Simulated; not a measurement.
# Ca7W: a trial structure relaxed, part 2 of 3

Aim: relax a trial structure of Ca7W and see where it ends.

DFT PBE, scalar-relativistic, plane waves, PAW.

## (3) A loose first relaxation

input.yaml

```yaml
crystal:
  lattice:
    - [6.98400163, 0.0, 0.0]
    - [-3.49200082, 6.04832283, 0.0]
    - [0.0, 0.0, 5.62639754]
  atoms:
    - { symbol: Ca, position: [0.99960744, 0.49980372, 0.0] }
    - { symbol: Ca, position: [0.50019628, 0.00039256, 0.0] }
    - { symbol: Ca, position: [0.50019628, 0.49980372, 0.0] }
    - { symbol: Ca, position: [0.16492939, 0.83507061, 0.5] }
    - { symbol: Ca, position: [0.16492939, 0.32985878, 0.5] }
    - { symbol: Ca, position: [0.67014122, 0.83507061, 0.5] }
    - { symbol: Ca, position: [0.66666667, 0.33333333, 0.5] }
    - { symbol: W, position: [0.0, 0.0, 0.0] }
basis:
  ecutwfc: 420
kpoints:
  mp_grid: { grid: [3, 3, 4] }
hamiltonian:
  xc: pbe
scf:
  occupations: { method: gaussian, width: 0.1 }
  lower_state_search: "off"
output:
  forces: true
  stress: true
  eigenvalues: true
relax:
  adjacent_minimum: "off"
  f_tol: 0.04
  max_steps: 70
  cell: { stress_tol: 0.4 }
```

Run with:

```
$ dft run input.yaml --threads 1 --pin off --max-ram 2560MiB --backend cpu --events-out ev --progress --plain --runs-dir out
```

Log:

```text
Warning: RAYON_NUM_THREADS=1 ignored (pool sized by the plan → 1); use --threads N
Engine: dft, x86_64-unknown-linux-gnu
Pseudopotentials: kind: paw
Pseudopotential: Ca, paw, valence charge 10, recommended cutoff 420 eV (normal), Ca.paw
Pseudopotential: W, paw, valence charge 14, recommended cutoff 420 eV (normal), W.paw
Functional definition: PBE
  parameter kappa = 0.804
  parameter beta = 0.06672455060314922
  exchange = pbe_x(kappa = kappa, mu = beta*pi^2/3)
  correlation = pbe_c(beta = beta)
Crystal: 8 atoms, lattice volume = 237.667 Å³
Basis set: ecut = 420 eV, 4657 PW (Γ), exchange–correlation on 96×96×80 points (8 copies of the dense FFT grid, shifted against one another)
Bands: 51, of which v1, the nominal top of the filled ones, is band 42 counted from 1 (41 counted from 0)
Symmetry: 12 space group operations
Space group: P-6m2 (ITA 187), of the structure as read, at distance tolerance 6.2e-5 Å
k-points: 9 of 36 (time reversal used)
Non-local potential: Ca, projectors of the file, l = 0: 3, l = 1: 2, l = 2: 2
Non-local potential: W, projectors of the file, l = 0: 3, l = 1: 2, l = 2: 2, l = 3: 1
PAW form: soft (Blöchl's): semilocal exchange-correlation on the pseudo side does not see the compensation charge
PAW one-centre angular grid: Ca, 110 points (default); XC on 64 Gauss nodes
PAW one-centre angular grid: W, 590 points (default); XC on 64 Gauss nodes
Initial density: superposition of atomic densities (neutral atoms: chi_scale 0, normalization atom), corrected by the library's trained network
Initial wavefunctions: pseudopotential atomic-orbital guess
Functional: x = pbe(κ = 0.804, μ = 0.2195149727645171), c = pbe(β = 0.06672455060314922)
SCF iter   1: F=—  HF=-23097.770859 eV  |F-HF|=—  |Δ(HF+E_count)|=         —  Δρ=6.70e-3  dr2=3.02e-1  ethr=1.77e-3  ⟨swp⟩=13.2  Hψ=2586  notcnv=0
preconditioner: auto → Kerker (q_TF=auto, 2.294 Å⁻¹)  [metal: Δε(μ)=0.040 eV  Ē_g=2.149 eV  σ=0.100 eV  W_gap=0.22  n_scr=46 (ndim 8)  ℏωp=10.8 eV  f_vac=0.000  D(μ)=8.66/eV (n_scr^D=70)]
SCF iter   2: F=—  HF=-23097.760811 eV  |F-HF|=—  |Δ(HF+E_count)|=   1.00e-2  Δρ=2.49e-3  dr2=1.91e-2  ethr=3.59e-4  ⟨swp⟩=1.0  Hψ=531  notcnv=0
SCF iter   3: F=—  HF=-23097.760943 eV  |F-HF|=—  |Δ(HF+E_count)|=   1.31e-4  Δρ=8.79e-4  dr2=2.05e-3  ethr=2.27e-5  ⟨swp⟩=2.0  Hψ=480  notcnv=0
SCF iter   4: F=—  HF=-23097.761091 eV  |F-HF|=—  |Δ(HF+E_count)|=   1.49e-4  Δρ=1.77e-4  dr2=1.09e-4  ethr=2.44e-6  ⟨swp⟩=1.8  Hψ=457  notcnv=0
SCF iter   5: F=—  HF=-23097.761096 eV  |F-HF|=—  |Δ(HF+E_count)|=   4.54e-6  Δρ=6.05e-5  dr2=7.57e-6  ethr=1.30e-7  ⟨swp⟩=2.0  Hψ=515  notcnv=0
SCF iter   6: F=—  HF=-23097.761106 eV  |F-HF|=—  |Δ(HF+E_count)|=   1.03e-5  Δρ=1.54e-5  dr2=5.46e-7  ethr=9.01e-9  ⟨swp⟩=2.0  Hψ=829  notcnv=0
SCF iter   7: F=-23097.761106 eV  HF=-23097.761106 eV  |F-HF|=3.33e-9  |Δ(HF+E_count)|=   3.97e-8  Δρ=3.60e-6  dr2=3.78e-8  ethr=1.19e-10  ⟨swp⟩=11.9  Hψ=1743  notcnv=0
SCF 1 converged in 7 iterations: F = -23097.761106 eV  dr2 = 3.78e-8
relax step   1: F+E_penalty+E_count = -23097.76110614 eV  Δ(F+E_penalty+E_count) = +0.000e0 eV  max|allowed force component| = 1.131e0 eV/Å  Δτ_max = 0.0000 Å  P = +4.295 GPa  Ω = 237.667 Å³  (7 SCF iters, dr2 threshold 1.00e-7 eV, accepted)
Crystal: 8 atoms, lattice volume = 261.724 Å³
Basis set: ecut = 420 eV, 5107 PW (Γ), exchange–correlation on 96×96×80 points (8 copies of the dense FFT grid, shifted against one another)
Initial density: handed on by an earlier stage of this run
Initial wavefunctions: those handed on with the density
SCF iter   1: F=—  HF=-23099.123672 eV  |F-HF|=—  |Δ(HF+E_count)|=         —  Δρ=2.81e-2  dr2=1.10e1  ethr=3.10e-3  ⟨swp⟩=8.1  Hψ=1768  notcnv=0
preconditioner: auto → Kerker (q_TF=auto, 2.258 Å⁻¹)  [metal: Δε(μ)=0.059 eV  Ē_g=2.229 eV  σ=0.100 eV  W_gap=0.30  n_scr=46 (ndim 8)  ℏωp=10.3 eV  f_vac=0.000  D(μ)=8.72/eV (n_scr^D=70)]
SCF iter   2: F=—  HF=-23098.505568 eV  |F-HF|=—  |Δ(HF+E_count)|=   6.18e-1  Δρ=8.55e-3  dr2=1.19e0  ethr=3.10e-3  ⟨swp⟩=2.2  Hψ=584  notcnv=0  defer=15
SCF iter   3: F=—  HF=-23098.403127 eV  |F-HF|=—  |Δ(HF+E_count)|=   1.02e-1  Δρ=2.53e-3  dr2=8.19e-2  ethr=1.41e-3  ⟨swp⟩=2.0  Hψ=496  notcnv=0  defer=16
SCF iter   4: F=—  HF=-23098.390165 eV  |F-HF|=—  |Δ(HF+E_count)|=   1.30e-2  Δρ=5.75e-4  dr2=3.14e-3  ethr=9.75e-5  ⟨swp⟩=2.0  Hψ=540  notcnv=0  defer=16
SCF iter   5: F=—  HF=-23098.390080 eV  |F-HF|=—  |Δ(HF+E_count)|=   8.48e-5  Δρ=2.23e-4  dr2=4.94e-4  ethr=3.74e-6  ⟨swp⟩=2.2  Hψ=550  notcnv=0  defer=13
SCF iter   6: F=—  HF=-23098.390003 eV  |F-HF|=—  |Δ(HF+E_count)|=   7.74e-5  Δρ=5.62e-5  dr2=1.72e-5  ethr=5.88e-7  ⟨swp⟩=1.9  Hψ=493  notcnv=0  defer=13
SCF iter   7: F=—  HF=-23098.390000 eV  |F-HF|=—  |Δ(HF+E_count)|=   2.59e-6  Δρ=1.63e-5  dr2=2.42e-6  ethr=2.05e-8  ⟨swp⟩=2.0  Hψ=611  notcnv=0  defer=13
SCF iter   8: F=-23098.390000 eV  HF=-23098.390000 eV  |F-HF|=2.57e-8  |Δ(HF+E_count)|=   1.52e-7  Δρ=3.50e-6  dr2=6.08e-8  ethr=9.52e-10  ⟨swp⟩=11.6  Hψ=1921  notcnv=0
SCF 2 converged in 8 iterations: F = -23098.390000 eV  dr2 = 6.08e-8
relax step   2: F+E_penalty+E_count = -23098.38999996 eV  Δ(F+E_penalty+E_count) = -6.289e-1 eV  max|allowed force component| = 2.981e-1 eV/Å  Δτ_max = 0.1950 Å  P = +1.108 GPa  Ω = 261.724 Å³  energy of the carried Pulay correction = -1.197e-3 eV  (8 SCF iters, dr2 threshold 8.00e-7 eV, accepted)
Crystal: 8 atoms, lattice volume = 269.050 Å³
Basis set: ecut = 420 eV, 5287 PW (Γ), exchange–correlation on 96×96×80 points (8 copies of the dense FFT grid, shifted against one another)
iter 1 solved again at ethr=1.53e-4 eV; its pass at ethr=3.10e-3 eV (dr2=1.28e-1 eV) is discarded
SCF iter   1: F=—  HF=-23098.473522 eV  |F-HF|=—  |Δ(HF+E_count)|=         —  Δρ=3.69e-3  dr2=1.34e-1  ethr=1.53e-4  ⟨swp⟩=1.0  Hψ=2074  notcnv=0
preconditioner: auto → Kerker (q_TF=auto, 2.247 Å⁻¹)  [metal: Δε(μ)=0.095 eV  Ē_g=2.066 eV  σ=0.100 eV  W_gap=0.49  n_scr=46 (ndim 8)  ℏωp=10.1 eV  f_vac=0.000  D(μ)=6.17/eV (n_scr^D=44)]
SCF iter   2: F=—  HF=-23098.465135 eV  |F-HF|=—  |Δ(HF+E_count)|=   8.39e-3  Δρ=1.27e-3  dr2=1.27e-2  ethr=1.53e-4  ⟨swp⟩=1.6  Hψ=466  notcnv=0
SCF iter   3: F=—  HF=-23098.463831 eV  |F-HF|=—  |Δ(HF+E_count)|=   1.30e-3  Δρ=3.95e-4  dr2=1.68e-3  ethr=1.51e-5  ⟨swp⟩=2.0  Hψ=523  notcnv=0
SCF iter   4: F=—  HF=-23098.463588 eV  |F-HF|=—  |Δ(HF+E_count)|=   2.43e-4  Δρ=1.46e-4  dr2=1.58e-4  ethr=2.00e-6  ⟨swp⟩=2.0  Hψ=522  notcnv=0
SCF iter   5: F=—  HF=-23098.463535 eV  |F-HF|=—  |Δ(HF+E_count)|=   5.23e-5  Δρ=3.04e-5  dr2=5.09e-6  ethr=1.88e-7  ⟨swp⟩=2.0  Hψ=544  notcnv=0
SCF iter   6: F=—  HF=-23098.463536 eV  |F-HF|=—  |Δ(HF+E_count)|=   9.75e-8  Δρ=1.05e-5  dr2=9.38e-7  ethr=9.52e-10  ⟨swp⟩=8.2  Hψ=2054  notcnv=0
SCF iter   7: F=-23098.463535 eV  HF=-23098.463535 eV  |F-HF|=5.13e-8  |Δ(HF+E_count)|=   4.77e-8  Δρ=2.81e-6  dr2=6.25e-8  ethr=9.52e-10  ⟨swp⟩=4.0  Hψ=1217  notcnv=0
SCF 3 converged in 7 iterations: F = -23098.463535 eV  dr2 = 6.25e-8
relax step   3: F+E_penalty+E_count = -23098.46353544 eV  Δ(F+E_penalty+E_count) = -7.354e-2 eV  max|allowed force component| = 1.806e-2 eV/Å  Δτ_max = 0.0214 Å  P = +0.327 GPa  Ω = 269.050 Å³  energy of the carried Pulay correction = -1.539e-3 eV  (7 SCF iters, dr2 threshold 8.00e-7 eV, accepted)
Crystal: 8 atoms, lattice volume = 272.408 Å³
Basis set: ecut = 420 eV, 5371 PW (Γ), exchange–correlation on 96×96×80 points (8 copies of the dense FFT grid, shifted against one another)
iter 1 solved again at ethr=7.49e-5 eV; its pass at ethr=3.10e-3 eV (dr2=6.29e-2 eV) is discarded
SCF iter   1: F=—  HF=-23098.474366 eV  |F-HF|=—  |Δ(HF+E_count)|=         —  Δρ=2.36e-3  dr2=6.93e-2  ethr=7.49e-5  ⟨swp⟩=1.7  Hψ=1924  notcnv=0
preconditioner: auto → Kerker (q_TF=auto, 2.243 Å⁻¹)  [metal: Δε(μ)=0.083 eV  Ē_g=2.056 eV  σ=0.100 eV  W_gap=0.44  n_scr=46 (ndim 8)  ℏωp=10.1 eV  f_vac=0.000  D(μ)=6.57/eV (n_scr^D=44)]
SCF iter   2: F=—  HF=-23098.471186 eV  |F-HF|=—  |Δ(HF+E_count)|=   3.18e-3  Δρ=6.40e-4  dr2=3.75e-3  ethr=7.49e-5  ⟨swp⟩=1.6  Hψ=467  notcnv=0
SCF iter   3: F=—  HF=-23098.471018 eV  |F-HF|=—  |Δ(HF+E_count)|=   1.68e-4  Δρ=1.67e-4  dr2=8.69e-5  ethr=4.46e-6  ⟨swp⟩=2.0  Hψ=485  notcnv=0
SCF iter   4: F=—  HF=-23098.470998 eV  |F-HF|=—  |Δ(HF+E_count)|=   1.92e-5  Δρ=4.28e-5  dr2=8.50e-6  ethr=1.03e-7  ⟨swp⟩=2.0  Hψ=549  notcnv=0
iter 5 did not close the SCF: its close was put off for the readings that it lacked (scf_convergence_deferred on its scf_iter line)
SCF iter   5: F=-23098.470998 eV  HF=-23098.470998 eV  |F-HF|=1.71e-7  |Δ(HF+E_count)|=   1.55e-7  Δρ=9.62e-6  dr2=4.51e-7  ethr=1.01e-8  ⟨swp⟩=1.9  Hψ=495  notcnv=0
SCF iter   6: F=-23098.470998 eV  HF=-23098.470998 eV  |F-HF|=5.55e-8  |Δ(HF+E_count)|=   2.24e-8  Δρ=3.01e-6  dr2=6.82e-8  ethr=5.37e-10  ⟨swp⟩=3.9  Hψ=1778  notcnv=0
SCF 4 converged in 6 iterations: F = -23098.470998 eV  dr2 = 6.82e-8
relax step   4: F+E_penalty+E_count = -23098.47099819 eV  Δ(F+E_penalty+E_count) = -7.463e-3 eV  max|allowed force component| = 8.669e-3 eV/Å  Δτ_max = 0.0039 Å  P = +0.024 GPa  Ω = 272.408 Å³  energy of the carried Pulay correction = -1.692e-3 eV  (6 SCF iters, dr2 threshold 6.62e-7 eV, accepted)
Basis set: ecut = 420 eV, 5371 PW (Γ), exchange–correlation on 100×100×80 points (8 copies of the dense FFT grid, shifted against one another)
Initial wavefunctions: pseudopotential atomic-orbital guess (no wavefunctions were taken with the density)
iter 1 solved again at ethr=7.02e-6 eV; its pass at ethr=3.10e-3 eV (dr2=5.90e-3 eV) is discarded
SCF iter   1: F=—  HF=-23098.472997 eV  |F-HF|=—  |Δ(HF+E_count)|=         —  Δρ=1.60e-4  dr2=6.46e-6  ethr=7.02e-6  ⟨swp⟩=3.0  Hψ=3431  notcnv=0
eigensolver tolerance schedule: the retry pair's looser diagonalisation over-reported the residual by 912.78 of it (diagonalisation noise at an unbounded share of the residual, at the tolerance the schedule requests for it); recorded, not acted on — ethr = c·dr2/N_el stays at c = 1.0e-1
preconditioner: auto → Kerker (q_TF=auto, 2.243 Å⁻¹)  [metal: Δε(μ)=0.069 eV  Ē_g=2.048 eV  σ=0.100 eV  W_gap=0.37  n_scr=46 (ndim 8)  ℏωp=10.1 eV  f_vac=0.000  D(μ)=7.09/eV (n_scr^D=44)]
SCF iter   2: F=—  HF=-23098.472893 eV  |F-HF|=—  |Δ(HF+E_count)|=   1.04e-4  Δρ=8.25e-5  dr2=1.66e-6  ethr=7.69e-9  ⟨swp⟩=2.7  Hψ=699  notcnv=0
SCF iter   3: F=—  HF=-23098.472927 eV  |F-HF|=—  |Δ(HF+E_count)|=   3.37e-5  Δρ=3.30e-6  dr2=4.37e-8  ethr=1.97e-9  ⟨swp⟩=2.8  Hψ=775  notcnv=0
iter 4 did not close the SCF: its close was put off for the readings that it lacked (scf_convergence_deferred on its scf_iter line)
SCF iter   4: F=-23098.472927 eV  HF=-23098.472927 eV  |F-HF|=1.03e-9  |Δ(HF+E_count)|=   6.85e-9  Δρ=7.62e-7  dr2=1.92e-9  ethr=5.20e-11  ⟨swp⟩=1.9  Hψ=489  notcnv=0
iter 5 did not close the SCF: its close was put off for the readings that it lacked (scf_convergence_deferred on its scf_iter line)
SCF iter   5: F=-23098.472927 eV  HF=-23098.472927 eV  |F-HF|=4.37e-11  |Δ(HF+E_count)|=  5.46e-11  Δρ=1.73e-7  dr2=1.05e-10  ethr=2.29e-12  ⟨swp⟩=2.0  Hψ=542  notcnv=0
SCF iter   6: F=-23098.472927 eV  HF=-23098.472927 eV  |F-HF|=1.46e-11  |Δ(HF+E_count)|=  7.28e-12  Δρ=5.68e-8  dr2=1.75e-11  ethr=1.00e-12  ⟨swp⟩=3.8  Hψ=1220  notcnv=0
SCF 5 converged in 6 iterations: F = -23098.472927 eV  dr2 = 1.75e-11
relax step   5: F+E_penalty+E_count = -23098.47292691 eV  Δ(F+E_penalty+E_count) = -1.929e-3 eV  max|allowed force component| = 8.789e-3 eV/Å  Δτ_max = 0.0000 Å  P = +0.027 GPa  Ω = 272.408 Å³  stress off target by 5.59e-2 GPa  SCF on the basis re-selected at this cell (its energy is not comparable with the rows above)  (6 SCF iters)
basis re-selected at this cell: Δ(F+E_penalty+E_count) = -1.929e-3 eV, ΔP = +0.003 GPa vs the last step (what re-selecting the basis moved, of the pressure what is left beyond the Pulay correction that the steps carried, after the strain that the cell walked since its last selection, with what the two solves' SCF thresholds leave and, on support functions, any second-order correction that the steps lacked; it is no measure of the basis error at this ecutwfc). The dense FFT grid was sized anew with the basis: this SCF ran on 50×50×40 points, the steps before it on 48×48×40, so part of this shift can come from that change (see relax.cell in the input reference). This SCF's stress stands 5.59e-2 GPa from its target on what of the cell is left free (relax.cell.stress_tol is 4.00e-1 GPa) and its largest allowed force component is 8.79e-3 eV/Å (relax.f_tol is 4.00e-2 eV/Å): within both
SCF converged after 6 iterations
Free energy (F): -23098.472927 eV
Harris-Foulkes:  -23098.472927 eV  (|F-HF|=1.46e-11)
Internal energy: -23098.437498 eV  (E = F + TS)
E sigma→0 (E₀):  -23098.455212 eV
Entropy (-TS):   -0.035429 eV (-4.429 meV/atom)
Fermi energy:    6.721105 eV
--- Per-component energies (eV) ---
  E_band       = -1357.112226
  E_kinetic    = 2382.200172
  E_local      = -6797.470774  (includes V_loc(G=0)·N_el)
  E_nonlocal   = 451.952381
  E_hartree    = 2303.514125
  E_xc         = -1217.365519
  E_vxc        = -1423.540034  (∫ρ·V_xc dr)
  E_paw        = -14571.214410  (= ΣΔE_a)
  E_vpaw       = -577.282068  (= ΣTr[D̂ρ^β])
  E_aug_tail   = -0.000103  (compensation charges beyond the density's cutoff)
  E_ewald      = -5650.053369
  E_smearing   = -0.035429  (= −TS)
  E_closure    = -0.000000  (closes the sum)
  Σ components = -23098.472927   (vs F -23098.472927, Δ=0.00e0)
--- Forces (eV/Å), atoms counted from 1 ---
  atom   1  Ca     0.00137522     0.00079398     0.00000000
  atom   2  Ca     0.00000000    -0.00158796     0.00000000
  atom   3  Ca    -0.00137522     0.00079398     0.00000000
  atom   4  Ca    -0.00761168     0.00439461     0.00000000
  atom   5  Ca     0.00000000    -0.00878921     0.00000000
  atom   6  Ca     0.00761168     0.00439461     0.00000000
  atom   7  Ca     0.00000000     0.00000000     0.00000000
  atom   8  W     -0.00000000     0.00000000     0.00000000
  max |Σ_I F_I| component: 1.68e-17 eV/Å
--- Stress (GPa, compression-positive) ---
        0.055891      -0.000000       0.000000
       -0.000000       0.055891       0.000000
        0.000000       0.000000      -0.032001
  P = ⅓ Tr σ = 0.0266 GPa (0.266 kbar)
--- Band table (eV; the first three rows and the last of 9) ---
  k-point 0: bands = ["-66.8663", "-34.9936", "-34.7799", "-34.7657", "-34.7657", "-34.5600", "-34.5328", "-34.5328", "-31.0756", "-31.0756", "-30.9792", "-16.0696", "-16.0407", "-16.0407", "-15.9302", "-15.8390", "-15.8390", "-15.8309", "-15.7932", "-15.7932", "-15.7447", "-15.6974", "-15.6974", "-15.6605", "-15.6434", "-15.6434", "-15.5281", "-15.5146", "-15.4999", "-15.4999", "-15.4845", "-15.4845", "2.2292", "4.9134", "5.5252", "5.5252", "5.5347", "6.0903", "6.0956", "6.0956", "6.2896", "6.2896", "6.6072", "6.7675", "6.7675", "6.9880", "7.2317", "7.9837", "7.9837", "8.3397", "8.4353"]
  k-point 1: bands = ["-66.8663", "-34.9932", "-34.7800", "-34.7657", "-34.7657", "-34.5604", "-34.5329", "-34.5329", "-31.0757", "-31.0757", "-30.9791", "-16.0701", "-16.0497", "-16.0497", "-15.9154", "-15.8448", "-15.8318", "-15.8318", "-15.7978", "-15.7978", "-15.7358", "-15.6982", "-15.6982", "-15.6553", "-15.6412", "-15.6412", "-15.5335", "-15.5261", "-15.4945", "-15.4945", "-15.4847", "-15.4847", "2.5630", "4.6867", "5.2362", "5.5685", "5.5685", "5.8949", "5.8949", "6.0351", "6.5904", "6.6418", "6.6418", "6.8975", "6.8975", "7.0615", "7.5085", "7.9357", "7.9357", "8.0374", "8.2742"]
  k-point 2: bands = ["-66.8663", "-34.9928", "-34.7802", "-34.7656", "-34.7656", "-34.5608", "-34.5329", "-34.5329", "-31.0757", "-31.0757", "-30.9789", "-16.0714", "-16.0581", "-16.0581", "-15.8832", "-15.8721", "-15.8245", "-15.8245", "-15.8031", "-15.8031", "-15.7303", "-15.7003", "-15.7003", "-15.6497", "-15.6369", "-15.6369", "-15.5393", "-15.5372", "-15.4876", "-15.4876", "-15.4869", "-15.4869", "3.2962", "3.7435", "5.3170", "5.6775", "5.6775", "5.7287", "5.7287", "5.9771", "6.6922", "6.9953", "6.9953", "7.0107", "7.0107", "7.2399", "7.2947", "7.9550", "7.9550", "7.9600", "7.9600"]
  k-point 8: bands = ["-66.8663", "-34.9927", "-34.7729", "-34.7729", "-34.7656", "-34.5588", "-34.5351", "-34.5329", "-31.0757", "-31.0757", "-30.9789", "-16.0580", "-16.0423", "-16.0419", "-15.8611", "-15.8562", "-15.8351", "-15.8281", "-15.8228", "-15.7748", "-15.7344", "-15.7126", "-15.6959", "-15.6790", "-15.6469", "-15.6427", "-15.5403", "-15.5147", "-15.5119", "-15.5055", "-15.4959", "-15.4856", "3.9606", "4.7685", "4.8954", "4.9121", "4.9593", "4.9680", "6.3886", "6.4364", "6.5081", "6.6018", "6.6499", "7.3686", "7.4352", "7.4945", "7.5899", "7.6016", "7.7526", "7.7619", "8.3078"]
--- Relaxed structure (4 steps of the walk, 4 accepted, 1 SCFs on fresh bases) ---
  F+E_penalty+E_count = -23098.47292691 eV   max|allowed force component| = 8.789e-3 eV/Å   (the final SCF, on the basis selected at the relaxed cell)
  cell:  # Å, volume = 272.4081 Å³
    - [7.3949584078065085, 3.056615154776059e-9, 0.0]
    - [-3.6974792065503608, 6.404221839561452, 0.0]
    - [0.0, 0.0, 5.751987823341192]
  atoms:
    - { symbol: Ca, position: [0.9998510382780108, 0.4999255191390054, 0.0] }
    - { symbol: Ca, position: [0.5000744808609945, 0.00014896172198905353, 0.0] }
    - { symbol: Ca, position: [0.5000744808609945, 0.49992551913900557, 0.0] }
    - { symbol: Ca, position: [0.15025833444882197, 0.849741665551178, 0.5] }
    - { symbol: Ca, position: [0.1502583344488219, 0.3005166688976439, 0.5] }
    - { symbol: Ca, position: [0.699483331102356, 0.849741665551178, 0.5] }
    - { symbol: Ca, position: [0.6666666666666667, 0.3333333333333335, 0.5] }
    - { symbol: W, position: [-2.5731392196267314e-17, 5.486321307138613e-17, 0.0] }
```

Wall time 32 s (1 thread of Intel Xeon Platinum 8375C at 2.90GHz (Ice Lake), shared host); peak memory 0.54 GiB.

The steps of the relaxation:

| step | E - E(step 1) (eV/cell) | largest force component (eV/Å) | pressure (GPa) | volume (Å³) |
| --- | --- | --- | --- | --- |
| 1 | 0.0000 | 1.1305 | 4.29 | 237.67 |
| 2 | -0.6289 | 0.2981 | 1.11 | 261.72 |
| 3 | -0.7024 | 0.0181 | 0.33 | 269.05 |
| 4 | -0.7099 | 0.0087 | 0.02 | 272.41 |
| 5 | -0.7118 | 0.0088 | 0.03 | 272.41 |

Step 1 is the start. Step 5 repeats the geometry before it on a plane-wave basis chosen anew for that cell, so its energy need not be comparable with the rows above.

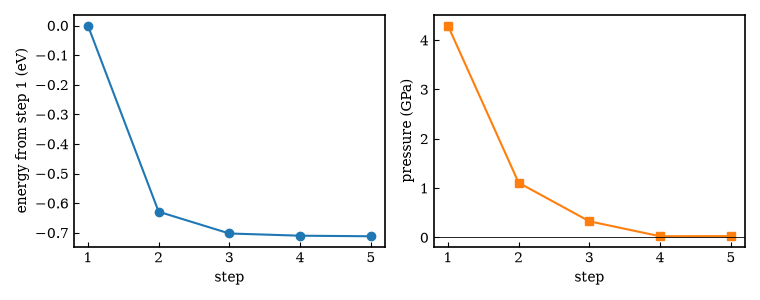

Energy and pressure along the relaxation.

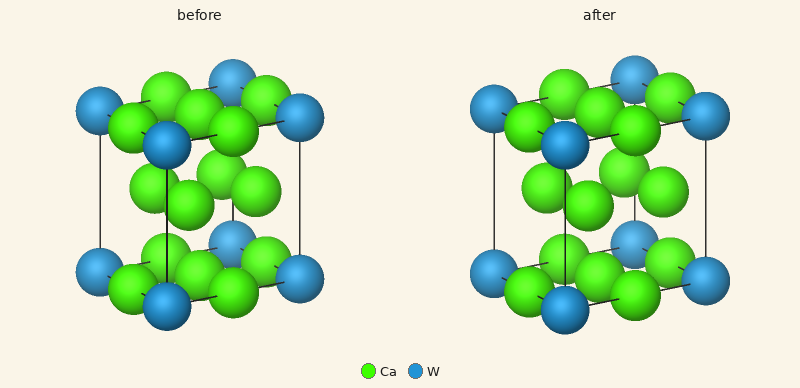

Before and after, at one scale.

|  | before | after | change |
| --- | --- | --- | --- |
| a (Å) | 6.984 | 7.395 | +5.9 % |
| b (Å) | 6.984 | 7.395 | +5.9 % |
| c (Å) | 5.626 | 5.752 | +2.2 % |
| volume (Å³/atom) | 29.71 | 34.05 | +14.6 % |
| shortest distance (Å) | 3.449 | 3.333 | -3.3 % |
| space group (0.01 Å) | P-6m2 | P-6m2 | same |

Forces and stress were held to the start's 12 operations: a distortion of lower symmetry was not tested.

(Part 2 of 3 ends here.)
